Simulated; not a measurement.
**B2H5NO: one molecule under many settings**

Aim: run B2H5NO under a spread of inputs, and see what each costs and gives.

The runs use an electronic-structure code, Gaussian basis; the settings change from run to run.

### 1 The relaxed structure

The geometry comes from an earlier relaxation with PBE0-D4 in a triple-zeta def2 set; it is a stationary point, not always the lowest conformer.

9 atoms, charge 0, spin multiplicity 1.

Atoms are counted from 1 here; the program's logs count them from 0.

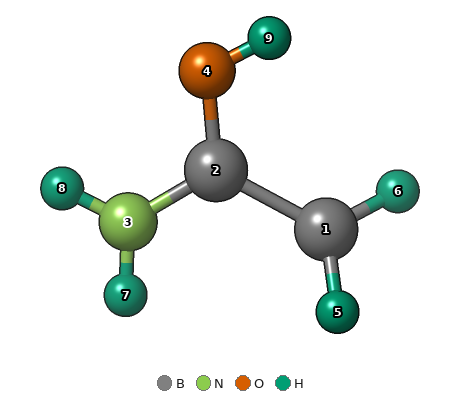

The geometry (boron grey, nitrogen green, oxygen orange, hydrogen teal); atoms are numbered from 1 in the order of the file.

### 2 PBE-QIDH/aug-cc-pVTZ

This run has density fitting with def2-universal-jkfit, the search for lower states set to off.

Input file in.yaml:

```yaml
crystal:
  periodic: [false, false, false]
  atoms:
    - {symbol: B, position_ang: [0.104593, 1.250895, -0.639342]}
    - {symbol: B, position_ang: [-0.104551, -0.171074, 0.278908]}
    - {symbol: N, position_ang: [0.487682, -1.374806, -0.135110]}
    - {symbol: O, position_ang: [-0.870310, -0.230217, 1.425826]}
    - {symbol: H, position_ang: [1.132551, 1.514467, -1.199886]}
    - {symbol: H, position_ang: [-0.778501, 2.054876, -0.775767]}
    - {symbol: H, position_ang: [1.123237, -1.431286, -0.909250]}
    - {symbol: H, position_ang: [0.314504, -2.253247, 0.326642]}
    - {symbol: H, position_ang: [-1.320603, 0.594091, 1.610879]}
basis:
  gaussian: {orbitals: aug-cc-pVTZ, fitting: {mean_field: def2-universal-jkfit}}
hamiltonian: {xc: {name: PBE-QIDH}}
scf: {lower_state_search: off}
output: {forces: true}
```

On the command line:

```console
> dft run in.yaml --threads 2 --pin off --events-out ev --progress --plain --max-ram 4352MiB
```

Log, shortened:

```text
Functional definition: PBE-QIDH
  name "PBE-QIDH"
  cite "Brémond, Sancho-García, Pérez-Jiménez & Adamo, J. Chem. Phys. 141, 031101 (2014) doi:10.1063/1.4890314"
  cite "Perdew, Burke & Ernzerhof, Phys. Rev. Lett. 77, 3865 (1996) doi:10.1103/PhysRevLett.77.3865"
[...]
394 factors; integrals over basis functions are off by at most 9.9e-1 eV
[...]
mean field -4961.16040577 eV, -182.3192821169 hartree, gradient 4.6e-6 eV, S^2 0.000000; 0 other end points of the search recorded, 0 dependent functions left out
4 core orbitals not correlated: weight in the atoms' cores, before any rotation towards them, 1.000 or more for the frozen orbitals, at most 0.000 for the correlated occupied ones
reference -4961.16042230 eV, -182.3192827240 hartree; 11, 11 occupied and 284, 284 virtual orbitals, 394 factors
second order -20.22605548 eV of doubles, -0.00000000 eV of singles
[...]
Total energy: -4967.90244079 eV, -182.5670473337 hartree
Atom 0 at     0.104593     1.250895    -0.639342 Å, force     0.022584     0.190924    -0.104451 eV/Å
Atom 1 at    -0.104551    -0.171074     0.278908 Å, force    -0.023002    -0.062534     0.045905 eV/Å
Atom 2 at     0.487682    -1.374806    -0.135110 Å, force     0.060563    -0.179781    -0.028448 eV/Å
Atom 3 at    -0.870310    -0.230217     1.425826 Å, force    -0.087736     0.225699    -0.019791 eV/Å
Atom 4 at     1.132551     1.514467    -1.199886 Å, force    -0.124049    -0.044129     0.074669 eV/Å
Atom 5 at    -0.778501     2.054876    -0.775767 Å, force     0.105514    -0.108320     0.020681 eV/Å
Atom 6 at     1.123237    -1.431286    -0.909250 Å, force    -0.146687     0.013533     0.168891 eV/Å
Atom 7 at     0.314504    -2.253247     0.326642 Å, force     0.049726     0.209339    -0.098319 eV/Å
Atom 8 at    -1.320603     0.594091     1.610879 Å, force     0.143088    -0.244730    -0.059137 eV/Å
Dipole moment:     0.054136    -0.031302    -0.104209 e Å
Checks for a lower state left out: starts, cluster_reference, orbital_swaps, neighbouring_geometries, increment
```

It took 13 s on 2 threads of Intel Xeon at 2.80GHz, shared host; peak memory 0.71 GiB.

Largest force 0.290 eV/Å, dipole 0.58 D.

### 3 SVWN5/aug-pcseg-2

This run has multiplicity 3, coordinates scaled by 1.05.

Input file in.yaml:

```yaml
crystal:
  periodic: [false, false, false]
  atoms:
    - {symbol: B, position_ang: [0.109822, 1.313439, -0.671309]}
    - {symbol: B, position_ang: [-0.109779, -0.179627, 0.292853]}
    - {symbol: N, position_ang: [0.512066, -1.443546, -0.141866]}
    - {symbol: O, position_ang: [-0.913826, -0.241728, 1.497118]}
    - {symbol: H, position_ang: [1.189179, 1.590190, -1.259880]}
    - {symbol: H, position_ang: [-0.817427, 2.157619, -0.814556]}
    - {symbol: H, position_ang: [1.179399, -1.502850, -0.954712]}
    - {symbol: H, position_ang: [0.330229, -2.365910, 0.342974]}
    - {symbol: H, position_ang: [-1.386633, 0.623796, 1.691423]}
basis:
  gaussian: {orbitals: aug-pcseg-2}
magnetization: {spin_polarized: true, initial_magnetization: 2}
hamiltonian: {xc: {name: SVWN5}}
output: {forces: true}
```

Launched as before.

Log, shortened:

```text
Functional definition: SVWN5
  name "SVWN5"
  cite "Dirac, Proc. Camb. Phil. Soc. 26, 376 (1930) doi:10.1017/S0305004100016108"
  cite "Slater, Phys. Rev. 81, 385 (1951) doi:10.1103/PhysRev.81.385"
  cite "Vosko, Wilk & Nusair, Can. J. Phys. 58, 1200 (1980) doi:10.1139/p80-159"
[...]
1080 factors; their error is unknown
[...]
mean field -4928.05988559 eV, -181.1028604363 hartree, gradient 1.3e-5 eV, S^2 2.003118; 4 other end points of the search recorded, 0 dependent functions left out
[...]
reference -4928.05995859 eV, -181.1028631192 hartree; 16, 14 occupied and 283, 285 virtual orbitals, 1080 factors
Total energy: -4928.05995859 eV, -181.1028631192 hartree
Atom 0 at     0.109822     1.313439    -0.671309 Å, force    -0.322759     1.341676    -0.696030 eV/Å
Atom 1 at    -0.109779    -0.179627     0.292853 Å, force    -0.311039    -2.142525     1.304056 eV/Å
Atom 2 at     0.512066    -1.443546    -0.141866 Å, force     0.133362     0.807485     0.113626 eV/Å
Atom 3 at    -0.913826    -0.241728     1.497118 Å, force     0.997025     1.777372    -2.235344 eV/Å
Atom 4 at     1.189179     1.590190    -1.259880 Å, force    -0.318425    -1.131741     0.651981 eV/Å
Atom 5 at    -0.817427     2.157619    -0.814556 Å, force     0.224704    -1.041089     0.743183 eV/Å
Atom 6 at     1.179399    -1.502850    -0.954712 Å, force    -0.949243     0.184993     1.177318 eV/Å
Atom 7 at     0.330229    -2.365910     0.342974 Å, force    -0.012001     1.379043    -0.723266 eV/Å
Atom 8 at    -1.386633     0.623796     1.691423 Å, force     0.558377    -1.175215    -0.335524 eV/Å
Dipole moment:     0.012842    -0.420325     0.115310 e Å
```

Wall time 7.5 s (2 threads of Intel Xeon at 2.80GHz, shared host); peak memory 0.51 GiB.

Largest force 3.025 eV/Å, dipole 2.09 D, ⟨S²⟩ 2.003.

### 4 LC-wPBE/6-31G*

Set apart from the defaults: charge +1, multiplicity 2, atoms shaken by 0.08 Å, the search for lower states set to full.

Input file in.yaml:

```yaml
crystal:
  periodic: [false, false, false]
  atoms:
    - {symbol: B, position_ang: [0.098464, 1.096150, -0.738053]}
    - {symbol: B, position_ang: [-0.275530, -0.181210, 0.246612]}
    - {symbol: N, position_ang: [0.494107, -1.301632, -0.247677]}
    - {symbol: O, position_ang: [-0.961516, -0.269407, 1.429706]}
    - {symbol: H, position_ang: [1.215766, 1.546996, -1.110138]}
    - {symbol: H, position_ang: [-0.725097, 1.974061, -0.848387]}
    - {symbol: H, position_ang: [0.960708, -1.386603, -0.912875]}
    - {symbol: H, position_ang: [0.502792, -2.196983, 0.239051]}
    - {symbol: H, position_ang: [-1.267438, 0.604324, 1.570665]}
basis:
  gaussian: {orbitals: "6-31G*"}
total_charge: 1
magnetization: {spin_polarized: true, initial_magnetization: 1}
hamiltonian: {xc: {name: LC-wPBE}}
scf: {lower_state_search: full}
```

Launched as before.

Log, shortened:

```text
Functional definition: LC-wPBE
  name "LC-wPBE"
  cite "Vydrov & Scuseria, J. Chem. Phys. 125, 234109 (2006) doi:10.1063/1.2409292"
  cite "Heyd & Scuseria, J. Chem. Phys. 120, 7274 (2004) doi:10.1063/1.1668634"
  cite "Ernzerhof & Perdew, J. Chem. Phys. 109, 3313 (1998) doi:10.1063/1.476928"
  cite "Perdew, Burke & Ernzerhof, Phys. Rev. Lett. 77, 3865 (1996) doi:10.1103/PhysRevLett.77.3865"
  parent pbe
[...]
825 factors; their error is unknown
274 factors; integrals over basis functions are off by at most 1.4e-5 eV
[...]
mean field -4956.73720038 eV, -182.1567323170 hartree, gradient 2.2e-5 eV, S^2 0.762807; 7 other end points of the search recorded, 0 dependent functions left out
reference -4956.73720039 eV, -182.1567323171 hartree; 15, 14 occupied and 55, 56 virtual orbitals, 825 factors
Total energy: -4956.73720039 eV, -182.1567323171 hartree
```

Wall time 8 s (2 threads of Intel Xeon at 2.80GHz, shared host).

⟨S²⟩ 0.763.

### 5 r2SCAN50/6-31++G**

This run has coordinates scaled by 1.05, D3(BJ) dispersion.

Input file in.yaml:

```yaml
crystal:
  periodic: [false, false, false]
  atoms:
    - {symbol: B, position_ang: [0.109822, 1.313439, -0.671309]}
    - {symbol: B, position_ang: [-0.109779, -0.179627, 0.292853]}
    - {symbol: N, position_ang: [0.512066, -1.443546, -0.141866]}
    - {symbol: O, position_ang: [-0.913826, -0.241728, 1.497118]}
    - {symbol: H, position_ang: [1.189179, 1.590190, -1.259880]}
    - {symbol: H, position_ang: [-0.817427, 2.157619, -0.814556]}
    - {symbol: H, position_ang: [1.179399, -1.502850, -0.954712]}
    - {symbol: H, position_ang: [0.330229, -2.365910, 0.342974]}
    - {symbol: H, position_ang: [-1.386633, 0.623796, 1.691423]}
basis:
  gaussian: {orbitals: "6-31++G**"}
hamiltonian: {xc: {name: r2SCAN50}, dispersion: d3bj}
output: {forces: true}
```

Same command.

Log, shortened:

```text
Warning: the engine holds no damping parameters fitted to this dispersion correction and functional, so the run takes those fitted to r2scan50 beside the three-body term, which d3bj leaves out (hamiltonian.dispersion, under Limitations)
Functional definition: r2SCAN50
  name "r2SCAN50"
  cite "Bursch, Neugebauer, Ehlert & Grimme, J. Chem. Phys. 156, 134105 (2022) doi:10.1063/5.0086040"
  cite "Furness, Kaplan, Ning, Perdew & Sun, J. Phys. Chem. Lett. 11, 8208 (2020) doi:10.1021/acs.jpclett.0c02405"
  cite "Furness, Kaplan, Ning, Perdew & Sun, J. Phys. Chem. Lett. 11, 9248 (2020) doi:10.1021/acs.jpclett.0c03077"
  parent r2scan
[...]
956 factors; integrals over basis functions are off by at most 1.1e-3 eV
[...]
mean field -4968.35330839 eV, -182.5836164124 hartree, gradient 1.1e-5 eV, S^2 0.000000; 0 other end points of the search recorded, 0 dependent functions left out
[...]
reference -4968.35332934 eV, -182.5836171824 hartree; 15, 15 occupied and 91, 91 virtual orbitals, 956 factors
Total energy: -4968.39726235 eV, -182.5852316909 hartree
Atom 0 at     0.109822     1.313439    -0.671309 Å, force     0.017365     0.192300    -0.113468 eV/Å
Atom 1 at    -0.109779    -0.179627     0.292853 Å, force    -0.183702    -1.305030     0.686029 eV/Å
Atom 2 at     0.512066    -1.443546    -0.141866 Å, force    -0.168180     0.220418     0.171591 eV/Å
Atom 3 at    -0.913826    -0.241728     1.497118 Å, force     0.311670     2.253496    -1.772589 eV/Å
Atom 4 at     1.189179     1.590190    -1.259880 Å, force    -1.234940    -0.354806     0.691272 eV/Å
Atom 5 at    -0.817427     2.157619    -0.814556 Å, force     1.047248    -0.986793     0.183325 eV/Å
Atom 6 at     1.179399    -1.502850    -0.954712 Å, force    -1.551652     0.160474     1.871963 eV/Å
Atom 7 at     0.330229    -2.365910     0.342974 Å, force     0.411407     2.142621    -1.075944 eV/Å
Atom 8 at    -1.386633     0.623796     1.691423 Å, force     1.350783    -2.322680    -0.642179 eV/Å
Dipole moment:     0.068167     0.030899    -0.153983 e Å
```

Wall time 2.7 s (2 threads of Intel Xeon at 2.80GHz, shared host).

Largest force 2.884 eV/Å, dipole 0.82 D.

[end of part 1 of 2]
